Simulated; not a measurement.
# Al₂H (doublet): trial inputs and their diagnosis at distance Al1–H3 = 1.311 Å

2 inputs are run for Al₂H (doublet) as typed; the log has to tell whether the result can be used and what must change.

Method: the settings change from run to run; program: unnamed code, Gaussian basis.

**1. The geometry**

The geometry derives from a PBE0/def2-TZVP stationary point (not a proven minimum). One bond is set to the value named and the two fragments are kept rigid.

3 atoms, charge 0, spin multiplicity 2.

Atoms are counted from 1 here; the program's logs count them from 0.

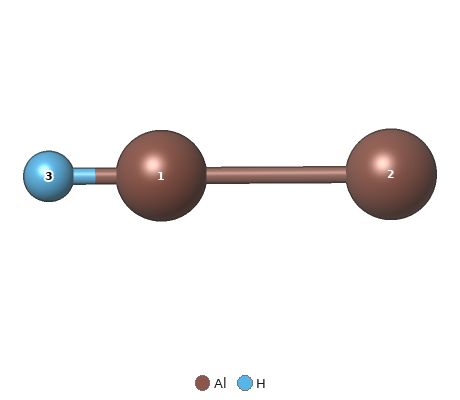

The structure; aluminium brown, hydrogen blue; atoms are numbered from 1 in the order of the file.

**2. Input 1**

Contents of in.yaml:

```yaml
crystal:
  periodic: [false, false, false]
  atoms:
    - {symbol: Al, position_ang: [0.000000, 0.000000, 0.455313]}
    - {symbol: Al, position_ang: [0.000000, 0.000000, -2.221625]}
    - {symbol: H, position_ang: [0.000000, 0.000000, 1.766313]}
basis:
  gaussian: {orbitals: cc-pVDZ}
magnetization: {spin_polarized: false, initial_magnetization: 1}
correlation: {method: sc_nevpt2, electrons: all, active_space: {window: {electrons: 1, orbitals: 2}}}
accuracy: high
output: {forces: true}
```

Run with:

```bash
$ dft run in.yaml --threads 1 --pin off --events-out ev --progress --plain --max-ram 2393MiB
```

What it wrote:

```text
Functional definition: HF
  name "HF"
  cite "Fock, Z. Phys. 61, 126 (1930) doi:10.1007/BF01340294"
  parent pbe
  exchange = exact_x
  correlation = 0
793 factors; integrals over basis functions are off by at most 3.3e-9 eV
mean field evaluation 1: about -13178.3032 eV, gradient 7.2e0 eV
mean field evaluation 2: about -13178.3055 eV, gradient 7.2e0 eV
mean field evaluation 4: about -13178.7912 eV, gradient 7.2e-1 eV
mean field evaluation 8: about -13178.8055 eV, gradient 4.8e-3 eV
mean field evaluation 16: about -13178.8050 eV, gradient 1.2e-1 eV
mean field evaluation 32: about -13178.8055 eV, gradient 3.3e-8 eV
mean field -13178.80545438 eV, -484.3121675334 hartree, gradient 3.3e-8 eV, S^2 0.750000; 4 other end points of the search recorded, 0 dependent functions left out
reference -13178.80545438 eV, -484.3121675334 hartree; 14, 13 occupied and 27, 28 virtual orbitals, 793 factors
state -13178.80545438 eV, -484.3121675334 hartree
state -13178.80545438 eV, -484.3121675334 hartree; corrected -13181.70807670 eV, -484.4188369359 hartree
WARN: 1 active orbitals are nearly empty or full. The corrections depend on them more than the energy does, and are more stable in an active space without them
the calculation of the forces begins
Error: an active orbital is full or empty, and SC-NEVPT2 has no forces then: leave it out of the active space
```

It took 1.6 s on 1 thread of Arm Neoverse V1, shared host.

Diagnosis: The run stopped with an error. It says: «an active orbital is full or empty, and SC-NEVPT2 has no forces then: leave it out of the active space». Cure: drop the forces, or choose an active space whose orbitals are all partly filled.

**3. Input 2**

Contents of in.yaml:

```yaml
crystal:
  periodic: [false, false, false]
  atoms:
    - {symbol: Al, position_ang: [0.000000, 0.000000, 0.455313]}
    - {symbol: Al, position_ang: [0.000000, 0.000000, -2.221625]}
    - {symbol: H, position_ang: [0.000000, 0.000000, 1.766313]}
basis:
  gaussian: {orbitals: 6-31G}
magnetization: {spin_polarized: false, initial_magnetization: 1}
correlation: {method: mp2, frozen_orbitals: {Al: 20}}
accuracy: high
scf: {lower_state_search: off}
output: {forces: true}
```

Launched as before.

What it wrote:

```text
Functional definition: HF
  name "HF"
  cite "Fock, Z. Phys. 61, 126 (1930) doi:10.1007/BF01340294"
  parent pbe
  exchange = exact_x
  correlation = 0
these checks for a lower state are left out or cut short: starts, cluster_reference, orbital_swaps, neighbouring_geometries, increment
Error: "frozen_orbitals" has no count for H
```

Run time: 0.03 s. Hardware: 1 thread of Arm Neoverse V1, shared host.

What is wrong: The run was refused. The frozen-orbital counts are incomplete or too large. To mend it, leave frozen_orbitals out, or give each element a count that its core has.

**4. How the runs ended**

```csv
input,level,ended,cause,time
1,"NEVPT2(1,2)/cc-pVDZ",stopped by an error,"an active orbital is full or empty, and SC-NEVPT2 has no forces then: leave it out of the active space",1.6 s
2,MP2 on ROHF/6-31G,refused,the frozen-orbital counts are incomplete or too large,0.03 s
```

1 stopped by an error, 1 refused.
